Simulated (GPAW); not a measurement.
# Light absorbed by a sheet of SnBr₂

A sheet of SnBr₂, a = 4.201 Å in the plane. Its cell was built from a single layer of TiBr₂, with all Ti replaced by Sn. The response was computed with LDA in GPAW, in the random-phase approximation with local fields, on a mesh of 18 × 18 × 1 k-points, with Lorentzian lines of 0.20 eV full width, widened afterwards by a Gaussian of 0.29 eV to dampen the ripples of the k-mesh. The curve is for a free sheet in a vacuum, with light falling on it at a right angle.

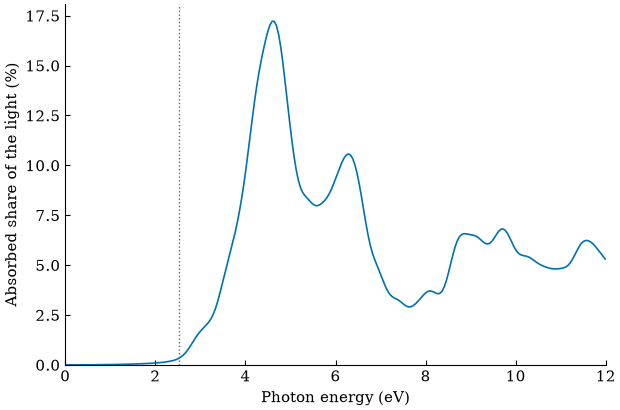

The dotted line marks the smallest vertical gap on the mesh, 2.53 eV. In the range drawn absorption is strongest at 4.6 eV, where the sheet takes up 17.2 % of the light. At 4 eV it absorbs 9.6 %.

Small bumps, above all near the onset, can be left over from the k-mesh. The attraction between electron and hole, which binds excitons especially strongly in sheets, is left out. The smallest gap of all, 2.02 eV on the mesh, is indirect; the weak absorption that sets in there needs phonons and is missing here. LDA as a rule gives too small a gap, which the missing attraction, strong in sheets, offsets in part. Spin–orbit coupling, sizeable for Sn, isn't included. Whether the sheet is stable in this form isn't tested.

Measured cost of this study's runs, whether or not they are used above (GPAW, LDA, SnBr2, 3 atoms, cutoff 450 eV), all on 1 thread of Arm Neoverse V1, shared host:

| run | k-mesh | local-field cutoff | wall time |
| --- | --- | --- | --- |
| SCF | 6×6×1 | – | 12 s |
| states at fixed density | 18×18×1 | – | 6.1 min |
| dielectric function | 18×18×1 | 50 eV | 68 s |

Each time is that of one step. Some steps read the files of earlier runs, which need not all be listed here.
